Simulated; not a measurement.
## The substitutional impurity P_Si in Si3N4 (P6_3/m) at charge −1

One charge state (−1) of a substitutional impurity in Si3N4 (P6_3/m), run in a cell of 126 host atoms with 1 Si taken out and 1 P put in.

Program: an electronic-structure code. Level of theory: plane-wave PAW DFT, PBEsol; relaxation and single points of a defect supercell at fixed charge in a uniform background. Results are calculated unless marked as measured.

**1. Set-up**

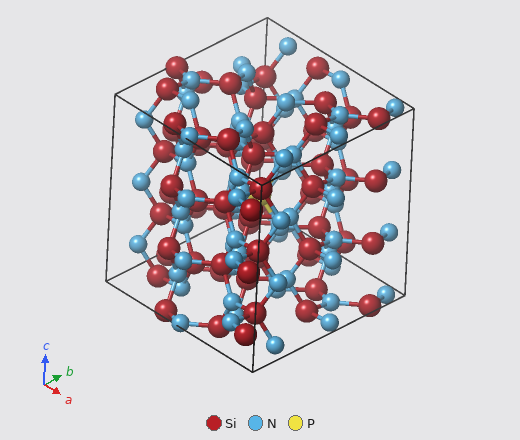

The cell as given, slightly off an axis (silicon red, nitrogen blue, phosphorus yellow). Some periodic images of atoms are drawn too.

The cell holds 126 atoms: 53 Si, 72 N and 1 P. Cell: a = 13.206 Å, b = 13.206 Å, c = 8.731 Å, α = 90.0°, β = 90.0°, γ = 120.0°. It derives from Si3N4 (space group P6_3/m). Nearest the centre at fractional (0.353, 0.473, 0.583): P44 at 0.00 Å, N62 at 1.73 Å, N113 at 1.74 Å, N71 at 1.74 Å, N67 at 1.74 Å, Si86 at 2.91 Å, Si2 at 2.91 Å, Si56 at 3.00 Å. The cell carries charge −1.

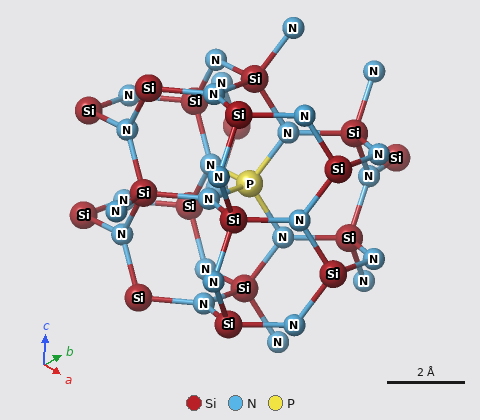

The atoms within 5 Å of the centre.

The host's dielectric constants go in as inputs: (4.29, 4.29, 4.37) for the electrons alone, (8.29, 8.29, 8.25) with the ions, from a response run on this crystal (DFPT, PBEsol) at that run's own cell.

The cell's shortest repeat is 8.7 Å.

**2. Geometry, PBEsol**

Random displacements of about 0.05 Å break the site symmetry at the start, so that the relaxation can reach a distorted minimum if there is one. Forces are taken at one point at (¼, ¼, ¼). The cell holds 1 electron more than the neutral one, with a uniform background that keeps it neutral on the whole.

Contents of qm1.relax/input.yaml:

```yaml
crystal:
  lattice:
    - [11.43668588, 6.60297367, 0.0]
    - [-11.43668588, 6.60297367, 0.0]
    - [0.0, 0.0, 2.91025578]
  atoms:
    - { symbol: Si, position: [0.01950046, 0.80655545, 0.75] }
    - { symbol: Si, position: [0.3528338, 0.47322211, 0.75] }
    - { symbol: Si, position: [0.68616713, 0.13988878, 0.75] }
    - { symbol: Si, position: [0.21294502, 0.01950046, 0.25] }
    - { symbol: Si, position: [0.54627835, 0.68616713, 0.25] }
    - { symbol: Si, position: [0.87961168, 0.3528338, 0.25] }
    - { symbol: Si, position: [0.13988878, 0.45372165, 0.25] }
    - { symbol: Si, position: [0.47322211, 0.12038832, 0.25] }
    - { symbol: Si, position: [0.80655545, 0.78705498, 0.25] }
    - { symbol: Si, position: [0.19344455, 0.21294502, 0.75] }
    - { symbol: Si, position: [0.52677789, 0.87961168, 0.75] }
    - { symbol: Si, position: [0.86011122, 0.54627835, 0.75] }
    - { symbol: Si, position: [0.12038832, 0.6471662, 0.75] }
    - { symbol: Si, position: [0.45372165, 0.31383287, 0.75] }
    - { symbol: Si, position: [0.78705498, 0.98049954, 0.75] }
    - { symbol: Si, position: [0.31383287, 0.86011122, 0.25] }
    - { symbol: Si, position: [0.6471662, 0.52677789, 0.25] }
    - { symbol: Si, position: [0.98049954, 0.19344455, 0.25] }
    - { symbol: "N", position: [0.0, 0.66666667, 0.75] }
    - { symbol: "N", position: [0.33333333, 0.33333333, 0.75] }
    - { symbol: "N", position: [0.66666667, 0.0, 0.75] }
    - { symbol: "N", position: [0.0, 0.33333333, 0.25] }
    - { symbol: "N", position: [0.33333333, 0.0, 0.25] }
    - { symbol: "N", position: [0.66666667, 0.66666667, 0.25] }
    - { symbol: "N", position: [0.21345843, 0.45653274, 0.75] }
    - { symbol: "N", position: [0.54679176, 0.12319941, 0.75] }
    - { symbol: "N", position: [0.8801251, 0.78986608, 0.75] }
    - { symbol: "N", position: [0.09025902, 0.8801251, 0.25] }
    - { symbol: "N", position: [0.42359235, 0.54679176, 0.25] }
    - { symbol: "N", position: [0.75692569, 0.21345843, 0.25] }
    - { symbol: "N", position: [0.12319941, 0.57640765, 0.25] }
    - { symbol: "N", position: [0.45653274, 0.24307431, 0.25] }
    - { symbol: "N", position: [0.78986608, 0.90974098, 0.25] }
    - { symbol: "N", position: [0.21013392, 0.09025902, 0.75] }
    - { symbol: "N", position: [0.54346726, 0.75692569, 0.75] }
    - { symbol: "N", position: [0.87680059, 0.42359235, 0.75] }
    - { symbol: "N", position: [0.1198749, 0.21013392, 0.25] }
    - { symbol: "N", position: [0.45320824, 0.87680059, 0.25] }
    - { symbol: "N", position: [0.78654157, 0.54346726, 0.25] }
    - { symbol: "N", position: [0.24307431, 0.78654157, 0.75] }
    - { symbol: "N", position: [0.57640765, 0.45320824, 0.75] }
    - { symbol: "N", position: [0.90974098, 0.1198749, 0.75] }
  supercell: [1, 1, 3]
  defects: [{ substitution: { at: 43, symbol: P } }]
total_charge: -1
basis:
  ecutwfc: 420
  xc_grid: 2
hamiltonian:
  xc: pbesol
  pseudopotentials: { kind: paw, paw: { folder: soft_1 }, xc_functional: pbe }
kpoints:
  mp_grid: { grid: [1, 1, 1], shift: [0.25, 0.25, 0.25] }
scf:
  occupations: { method: fixed }
  max_iter: 80
output:
  forces: true
  charged_corrections: { epsilon: [4.29, 4.29, 4.37], static_epsilon: [8.29, 8.29, 8.25] }
relax:
  f_tol: 0.02
  max_steps: 80
  random_displacement: { amplitude: 0.05, seed: 7674 }
checkpoint:
  write: "../qm1.relax.run"
  compress: false
  write_wavefunctions: true
  write_every: 100000
```

Launch:

```sh
$ dft run input.yaml --threads 8 --pin off --max-ram 22609MiB --backend cpu --events-out ev --progress --plain --runs-dir out
```

Numbers of over 12 decimals in the logs are rounded to 6 here.

The program printed:

```text
[... repeated set-up lines and file paths are left out, and long positions are rounded to six places ...]
Engine: dft, aarch64-unknown-linux-gnu
Pseudopotentials: kind: paw
Pseudopotential: Si, paw, valence charge 4, recommended cutoff 420 eV (normal), soft_1/Si.paw
Pseudopotential: N, paw, valence charge 5, recommended cutoff 420 eV (normal), soft_1/N.paw
Pseudopotential: P, paw, valence charge 5, recommended cutoff 420 eV (normal), soft_1/P.paw
Functional definition: PBEsol
  exchange = pbesol_x
  correlation = pbesol_c
Crystal: 126 atoms, lattice volume = 1318.628 Å³
Basis set: ecut = 420 eV, 25805 PW (Γ), exchange–correlation on 180×180×120 points (8 copies of the dense FFT grid, shifted against one another)
Bands: 415, of which v1, the nominal top of the filled ones, is band 289 counted from 1 (288 counted from 0)
Symmetry: 1 space group operations
k-points: 1
Non-local potential: Si, projectors of the file, l = 0: 2, l = 1: 2, l = 2: 1
Non-local potential: N, projectors of the file, l = 0: 2, l = 1: 2, l = 2: 1
Non-local potential: P, projectors of the file, l = 0: 2, l = 1: 2, l = 2: 1
PAW form: soft (Blöchl's): semilocal exchange-correlation on the pseudo side does not see the compensation charge
PAW frozen core: Si, regenerated for the run's functional, and the local potential with it (the file was generated under x = pbe(κ = 0.804, μ = 0.219515), c = pbe(β = 0.066725))
PAW frozen core: N, regenerated for the run's functional, and the local potential with it (the file was generated under x = pbe(κ = 0.804, μ = 0.219515), c = pbe(β = 0.066725))
PAW frozen core: P, regenerated for the run's functional, and the local potential with it (the file was generated under x = pbe(κ = 0.804, μ = 0.219515), c = pbe(β = 0.066725))
PAW one-centre angular grid: Si, 110 points (default); XC on 64 Gauss nodes
PAW one-centre angular grid: N, 110 points (default); XC on 64 Gauss nodes
PAW one-centre angular grid: P, 110 points (default); XC on 64 Gauss nodes
Initial density: superposition of atomic densities (chi_scale 0.1, normalization cell, long waves kept (reshape's long-wave potential 0.06 eV rms))
Initial wavefunctions: pseudopotential atomic-orbital guess
Functional: x = pbesol(κ = 0.804, μ = 0.123457), c = pbesol(β = 0.046)
SCF iter   1: F=—  HF=-61154.118446 eV  |F-HF|=—  |Δ(HF+E_count)|=         —  Δρ=1.46e-1  dr2=2.94e2  ethr=3.10e-3  ⟨swp⟩=7.0  Hψ=1660  notcnv=0  defer=120
preconditioner: auto → Resta (q_TF=auto, 2.378 Å⁻¹)  ε∞=3.6  [insulator: Δε(μ)=0.250 eV  Ē_g=15.333 eV  n_scr=282 (ndim 8)  ℏωp=24.6 eV  f_vac=0.010  ε∞_Penn≈3.6]
SCF iter   2: F=—  HF=-61065.013793 eV  |F-HF|=—  |Δ(HF+E_count)|=    8.91e1  Δρ=4.80e-2  dr2=1.73e1  ethr=3.10e-3  ⟨swp⟩=4.0  Hψ=944  notcnv=0  defer=123
SCF iter   3: F=—  HF=-61061.763305 eV  |F-HF|=—  |Δ(HF+E_count)|=    3.25e0  Δρ=2.34e-2  dr2=4.05e0  ethr=3.00e-3  ⟨swp⟩=3.0  Hψ=429  notcnv=0  defer=123
SCF iter   4: F=—  HF=-61061.318519 eV  |F-HF|=—  |Δ(HF+E_count)|=   4.45e-1  Δρ=6.14e-3  dr2=1.83e0  ethr=7.00e-4  ⟨swp⟩=6.0  Hψ=658  notcnv=0  defer=124
SCF iter   5: F=—  HF=-61061.150669 eV  |F-HF|=—  |Δ(HF+E_count)|=   1.68e-1  Δρ=2.00e-3  dr2=8.27e-2  ethr=3.17e-4  ⟨swp⟩=4.0  Hψ=432  notcnv=0  defer=124
SCF iter   6: F=—  HF=-61061.178975 eV  |F-HF|=—  |Δ(HF+E_count)|=   2.83e-2  Δρ=9.60e-4  dr2=1.45e-2  ethr=1.43e-5  ⟨swp⟩=5.0  Hψ=520  notcnv=0  defer=124
SCF iter   7: F=—  HF=-61061.182512 eV  |F-HF|=—  |Δ(HF+E_count)|=   3.54e-3  Δρ=3.01e-4  dr2=1.70e-3  ethr=2.52e-6  ⟨swp⟩=3.0  Hψ=544  notcnv=0  defer=124
SCF iter   8: F=—  HF=-61061.183104 eV  |F-HF|=—  |Δ(HF+E_count)|=   5.92e-4  Δρ=1.16e-4  dr2=3.28e-4  ethr=2.94e-7  ⟨swp⟩=2.0  Hψ=609  notcnv=0  defer=124
SCF iter   9: F=—  HF=-61061.183523 eV  |F-HF|=—  |Δ(HF+E_count)|=   4.19e-4  Δρ=5.30e-5  dr2=5.87e-5  ethr=5.67e-8  ⟨swp⟩=3.0  Hψ=585  notcnv=0  defer=124
SCF iter  10: F=—  HF=-61061.183551 eV  |F-HF|=—  |Δ(HF+E_count)|=   2.74e-5  Δρ=2.20e-5  dr2=1.00e-5  ethr=1.73e-9  ⟨swp⟩=4.0  Hψ=1512  notcnv=0
SCF iter  11: F=-61061.183551 eV  HF=-61061.183554 eV  |F-HF|=2.05e-6  |Δ(HF+E_count)|=   2.77e-6  Δρ=1.38e-5  dr2=3.10e-6  ethr=1.73e-9  ⟨swp⟩=6.0  Hψ=1216  notcnv=0
SCF 1 converged in 11 iterations: F = -61061.183551 eV  dr2 = 3.10e-6
  greatest PAW one-centre occupation: 0.810 electrons in one spin orbital (limit 2), on the P atom at site 43 (counted from 0), in its partial waves of l = 0
relax step   1: F+E_penalty+E_count = -61061.18355150 eV  Δ(F+E_penalty+E_count) = +0.000e0 eV  max|allowed force component| = 2.987e0 eV/Å  Δτ_max = 0.0000 Å  (11 SCF iters, dr2 threshold 1.00e-5 eV, accepted)
[... the SCF cycles and remarks between the steps are left out from here to the last step ...]
relax step   2: F+E_penalty+E_count = -61064.07879107 eV  Δ(F+E_penalty+E_count) = -2.895e0 eV  max|allowed force component| = 1.907e0 eV/Å  Δτ_max = 0.0477 Å  (6 SCF iters, dr2 threshold 1.00e-4 eV, accepted)
relax step   3: F+E_penalty+E_count = -61066.34396247 eV  Δ(F+E_penalty+E_count) = -2.265e0 eV  max|allowed force component| = 1.180e0 eV/Å  Δτ_max = 0.2000 Å  (7 SCF iters, dr2 threshold 1.00e-4 eV, accepted)
relax step   4: F+E_penalty+E_count = -61066.65763228 eV  Δ(F+E_penalty+E_count) = -3.137e-1 eV  max|allowed force component| = 8.842e-1 eV/Å  Δτ_max = 0.2000 Å  (6 SCF iters, dr2 threshold 1.00e-4 eV, accepted)
relax step   5: F+E_penalty+E_count = -61066.75378282 eV  Δ(F+E_penalty+E_count) = -9.615e-2 eV  max|allowed force component| = 9.185e-1 eV/Å  Δτ_max = 0.0672 Å  (5 SCF iters, dr2 threshold 1.00e-4 eV, accepted)
relax step   6: F+E_penalty+E_count = -61066.87825537 eV  Δ(F+E_penalty+E_count) = -1.245e-1 eV  max|allowed force component| = 7.871e-1 eV/Å  Δτ_max = 0.1461 Å  (6 SCF iters, dr2 threshold 1.00e-4 eV, accepted)
relax step   7: F+E_penalty+E_count = -61066.99154174 eV  Δ(F+E_penalty+E_count) = -1.133e-1 eV  max|allowed force component| = 5.550e-1 eV/Å  Δτ_max = 0.0648 Å  (5 SCF iters, dr2 threshold 1.00e-4 eV, accepted)
relax step   8: F+E_penalty+E_count = -61067.17694865 eV  Δ(F+E_penalty+E_count) = -1.854e-1 eV  max|allowed force component| = 1.552e0 eV/Å  Δτ_max = 0.1962 Å  (6 SCF iters, dr2 threshold 1.00e-4 eV, accepted)
relax step   9: F+E_penalty+E_count = -61067.28466200 eV  Δ(F+E_penalty+E_count) = -1.077e-1 eV  max|allowed force component| = 4.942e-1 eV/Å  Δτ_max = 0.0438 Å  (5 SCF iters, dr2 threshold 1.00e-4 eV, accepted)
relax step  10: F+E_penalty+E_count = -61067.45210776 eV  Δ(F+E_penalty+E_count) = -1.674e-1 eV  max|allowed force component| = 1.220e0 eV/Å  Δτ_max = 0.2000 Å  (6 SCF iters, dr2 threshold 2.48e-5 eV, accepted)
relax step  11: F+E_penalty+E_count = -61067.51872291 eV  Δ(F+E_penalty+E_count) = -6.662e-2 eV  max|allowed force component| = 4.154e-1 eV/Å  Δτ_max = 0.0509 Å  (5 SCF iters, dr2 threshold 1.00e-4 eV, accepted)
relax step  12: F+E_penalty+E_count = -61067.46455595 eV  Δ(F+E_penalty+E_count) = +5.417e-2 eV  max|allowed force component| = 9.511e-1 eV/Å  Δτ_max = 0.2000 Å  (6 SCF iters, dr2 threshold 2.00e-5 eV, rejected (line search))
relax step  13: F+E_penalty+E_count = -61067.56413544 eV  Δ(F+E_penalty+E_count) = -4.541e-2 eV  max|allowed force component| = 2.682e-1 eV/Å  Δτ_max = 0.0655 Å  (8 SCF iters, accepted)
relax step  14: F+E_penalty+E_count = -61067.56400689 eV  Δ(F+E_penalty+E_count) = +1.286e-4 eV  max|allowed force component| = 3.274e-1 eV/Å  Δτ_max = 0.0239 Å  (5 SCF iters, dr2 threshold 8.34e-6 eV, rejected (line search))
relax step  15: F+E_penalty+E_count = -61067.56762287 eV  Δ(F+E_penalty+E_count) = -3.487e-3 eV  max|allowed force component| = 2.162e-1 eV/Å  Δτ_max = 0.0117 Å  (7 SCF iters, accepted)
relax step  16: F+E_penalty+E_count = -61067.57042512 eV  Δ(F+E_penalty+E_count) = -2.802e-3 eV  max|allowed force component| = 5.982e-2 eV/Å  Δτ_max = 0.0234 Å  (4 SCF iters, dr2 threshold 1.95e-5 eV, accepted)
relax step  17: F+E_penalty+E_count = -61067.57065403 eV  Δ(F+E_penalty+E_count) = -2.289e-4 eV  max|allowed force component| = 6.013e-2 eV/Å  Δτ_max = 0.0092 Å  (6 SCF iters, accepted)
SCF iter   1: F=—  HF=-61067.572013 eV  |F-HF|=—  |Δ(HF+E_count)|=         —  Δρ=2.52e-4  dr2=7.03e-4  ethr=1.18e-6  ⟨swp⟩=5.0  Hψ=797  notcnv=0  defer=124
SCF iter   2: F=—  HF=-61067.571834 eV  |F-HF|=—  |Δ(HF+E_count)|=   1.79e-4  Δρ=1.28e-4  dr2=1.66e-4  ethr=1.22e-7  ⟨swp⟩=2.0  Hψ=640  notcnv=0  defer=124
SCF iter   3: F=—  HF=-61067.571753 eV  |F-HF|=—  |Δ(HF+E_count)|=   8.11e-5  Δρ=3.45e-5  dr2=1.28e-5  ethr=2.86e-8  ⟨swp⟩=2.0  Hψ=579  notcnv=0  defer=124
SCF iter   4: F=—  HF=-61067.571168 eV  |F-HF|=—  |Δ(HF+E_count)|=   5.86e-4  Δρ=8.84e-6  dr2=8.56e-7  ethr=2.21e-9  ⟨swp⟩=3.0  Hψ=583  notcnv=0  defer=124
SCF iter   5: F=—  HF=-61067.571168 eV  |F-HF|=—  |Δ(HF+E_count)|=   3.71e-8  Δρ=2.68e-6  dr2=1.05e-7  ethr=1.73e-11  ⟨swp⟩=6.0  Hψ=1288  notcnv=0
SCF iter   6: F=-61067.571168 eV  HF=-61067.571168 eV  |F-HF|=5.82e-10  |Δ(HF+E_count)|=   2.71e-9  Δρ=1.07e-6  dr2=1.51e-8  ethr=1.73e-11  ⟨swp⟩=5.0  Hψ=1216  notcnv=0
SCF 18 converged in 6 iterations: F = -61067.571168 eV  dr2 = 1.51e-8
relax step  18: F+E_penalty+E_count = -61067.57116766 eV  Δ(F+E_penalty+E_count) = -5.136e-4 eV  max|allowed force component| = 1.266e-2 eV/Å  Δτ_max = 0.0058 Å  (6 SCF iters, accepted)
NSCF: frozen V_eff on 1 k-points
the band table was solved once a step of the walk had ended and its energy, with any forces and stress, was formed, with the checks that follow a solve (2100 applications of the Hamiltonian). They found nothing against the state; [...]
SCF converged after 6 iterations
Free energy (F): -61067.571168 eV
Harris-Foulkes:  -61067.571168 eV  (|F-HF|=5.82e-10)
Internal energy: -61067.571168 eV  (E = F + TS)
E sigma→0 (E₀):  -61067.571168 eV
Fermi energy:    9.576080 eV
--- Per-component energies (eV) ---
  E_band       = 503.273629
  E_kinetic    = 11995.028284
  E_local      = -18329.153269  (includes V_loc(G=0)·N_el)
  E_nonlocal   = 3685.559187
  E_hartree    = 6457.197591
  E_xc         = -7400.624839
  E_vxc        = -8158.429042  (∫ρ·V_xc dr)
  E_paw        = -35840.513645  (= ΣΔE_a)
  E_vpaw       = -1604.192165  (= ΣTr[D̂ρ^β])
  E_aug_tail   = 0.064607  (compensation charges beyond the density's cutoff)
  E_ewald      = -21638.871011
  E_core_change = 3.741928  (= ΣΔE_core)
  E_smearing   = -0.000000  (= −TS)
  E_closure    = -0.000000  (closes the sum)
  E_deformation_potential = -16.271939  (in the stress; not in F)
  Σ components = -61067.571168   (vs F -61067.571168, Δ=0.00e0)
--- Forces (eV/Å), atoms counted from 1 ---
  atom   1  Si     0.00030989    -0.00013388    -0.00017315
  atom   2  Si    -0.00367726     0.00052930     0.00860281
  [... 41 atoms left out ...]
  atom  44  P      0.00418148     0.00131476    -0.00353203
  [... 7 atoms left out ...]
  atom  52  Si    -0.00390999    -0.00768982    -0.00196591
  [... 3 atoms left out ...]
  atom  56  Si     0.00566912     0.00330755    -0.00244470
  [... 5 atoms left out ...]
  atom  62  N     -0.00523394     0.00577335    -0.00098850
  [... 4 atoms left out ...]
  atom  67  N      0.00861491     0.00297797    -0.01266048
  [... 3 atoms left out ...]
  atom  71  N     -0.00023526    -0.00882290    -0.00024045
  [... 14 atoms left out ...]
  atom  86  Si    -0.00209194     0.00027449     0.00210726
  [... 2 atoms left out ...]
  atom  89  Si    -0.00058497    -0.00033222    -0.00122500
  [... 23 atoms left out ...]
  atom 113  N     -0.00069734     0.00602058    -0.00566136
  [... 13 atoms left out ...]
  max |Σ_I F_I| component: 6.53e-5 eV/Å
--- Charged-cell corrections in eV (Makov–Payne, q = -1.000 e, ε = [8.290, 8.290, 8.250]) ---
  F (periodic)     = -61067.571168  (uncorrected; the corrections below are reported, never added to it)
  E_corr1          = +0.218289  (monopole, q²α_M/2ε̄L, of the cell on which ε is isotropic)
  F Makov-Payne    = -61067.352878  (F + E_corr1; no measured alignment; for a localised charge, not one spread in a band: unchecked)
  no potential alignment in this run, which stands beside a crystal: run the host's input off dft write-host-input, and read the two finished runs by dft place-levels (neither reads a slab, a wire or a sheet, whose cell leaves a vacuum)
--- Band table (eV) ---
  k-point 0: bands = ["-9.9017", "-9.7430", "-9.6605", "-9.2871", [... 407 left out ...] "17.1128", "17.1272", "17.1589", "17.1666"]
--- Relaxed structure (18 steps of the walk, 16 accepted, 0 SCFs on fresh bases) ---
  F+E_penalty+E_count = -61067.57116766 eV   max|allowed force component| = 1.266e-2 eV/Å
  atoms:
    - { symbol: Si, position: [0.022088, 0.806726, 0.250893] }
    - { symbol: Si, position: [0.365422, 0.476579, 0.252898] }
    [... 41 atoms left out ...]
    - { symbol: P, position: [0.340507, 0.471509, 0.577408] }
    [... 7 atoms left out ...]
    - { symbol: Si, position: [0.190101, 0.211723, 0.587284] }
    [... 3 atoms left out ...]
    - { symbol: Si, position: [0.451381, 0.316325, 0.582579] }
    [... 5 atoms left out ...]
    - { symbol: N, position: [0.328492, 0.333790, 0.592970] }
    [... 4 atoms left out ...]
    - { symbol: N, position: [0.200287, 0.443760, 0.597810] }
    [... 3 atoms left out ...]
    - { symbol: N, position: [0.489699, 0.552510, 0.358024] }
    [... 14 atoms left out ...]
    - { symbol: Si, position: [0.348024, 0.470850, 0.914072] }
    [... 2 atoms left out ...]
    - { symbol: Si, position: [0.541074, 0.681664, 0.742618] }
    [... 23 atoms left out ...]
    - { symbol: N, position: [0.414010, 0.542188, 0.744438] }
    [... 13 atoms left out ...]
```

It took 4.4 min on 8 threads of Arm Neoverse V2, shared host; peak memory 3.1 GiB.

The steps of the relaxation:

```csv
step,energy less that of the first step (eV),largest force component (eV/Å)
1,0.0000,2.9865
2,-2.8952,1.9069
3,-5.1604,1.1802
4,-5.4741,0.8842
5,-5.5702,0.9185
6,-5.6947,0.7871
7,-5.8080,0.5550
8,-5.9934,1.5518
9,-6.1011,0.4942
10,-6.2686,1.2200
11,-6.3352,0.4154
12,-6.2810,0.9511
13,-6.3806,0.2682
14,-6.3805,0.3274
15,-6.3841,0.2162
16,-6.3869,0.0598
17,-6.3871,0.0601
18,-6.3876,0.0127
```

Relaxation steps 12, 14 were tried and not accepted.

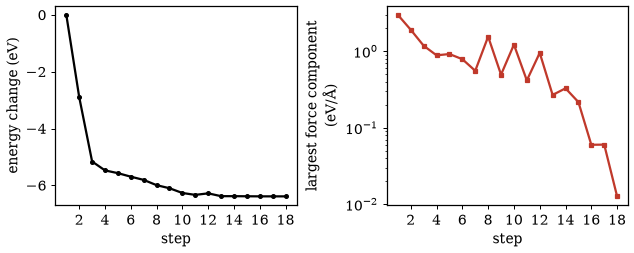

Energy and largest force along the relaxation.

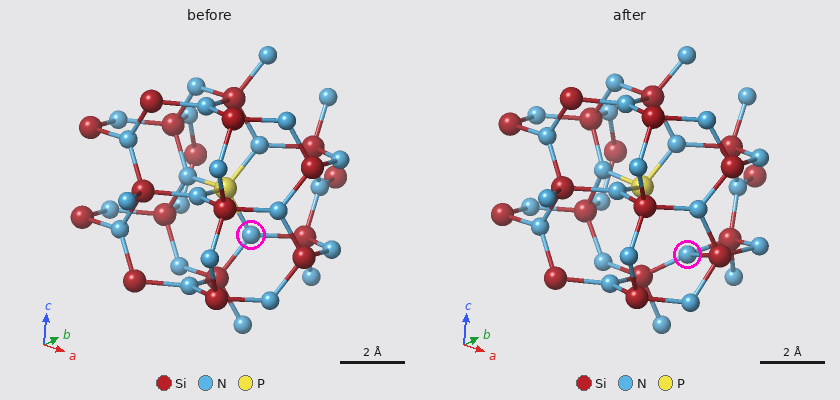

Before and after: the atoms that start within 5 Å of the centre. N71, which moves most, is ringed if it is among them.

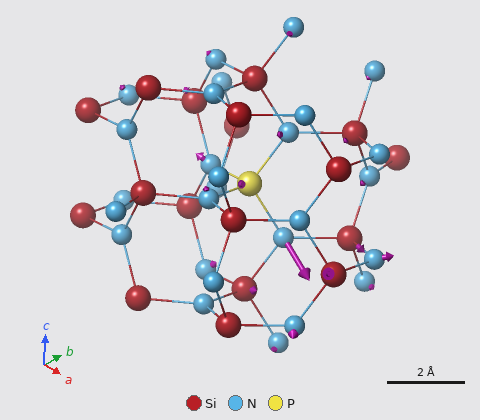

Displacements in the relaxation from the typed sites near the centre, exaggerated, the mean shift taken out; the longest in the cell stands for 0.98 Å.

The atoms that moved most (Å, from the sites as typed, ahead of the random displacement, the mean shift of all atoms taken out):

```csv
atom,dx,dy,dz,length
N71,0.696,0.473,-0.512,0.985
Si59,-0.299,-0.096,-0.095,0.328
N66,0.027,0.226,0.066,0.237
N41,0.215,-0.016,-0.087,0.233
Si47,0.087,0.159,-0.115,0.214
N67,0.000,-0.173,0.126,0.214
Si51,0.031,0.158,0.025,0.163
P44,-0.116,-0.094,-0.052,0.159
```

The largest force component ends at 0.0127 eV/Å, within the tolerance of 0.02 eV/Å. The energy fell by 6.39 eV, counted from the randomly displaced start.

Neighbours of P44 at the end:

```csv
atom,distance (Å)
N67,1.708
N113,1.742
N62,1.750
N71,2.567
Si2,2.849
Si49,2.868
Si86,2.941
Si52,2.985
```

Among the bonds that opened: N71–P44 1.74 to 2.57 Å.

[end of part 1 of 2]

[Logs are printed without paths, hosts, clocks, repeated set-up lines and the standing remarks that a program may print on its own settings, such as how far it seeks lower states.]

[Hosts, paths, dates, database ids (printed as entryN), source tags and the programs' standing remarks are cut or masked in the printed files.]

[A defect's name tells the site on which it was built; relaxed atoms can leave that site.]

[For some hosts the program warned that the k-mesh of the response run may be too coarse for force constants and the static dielectric constant; such warnings are not shown here.]
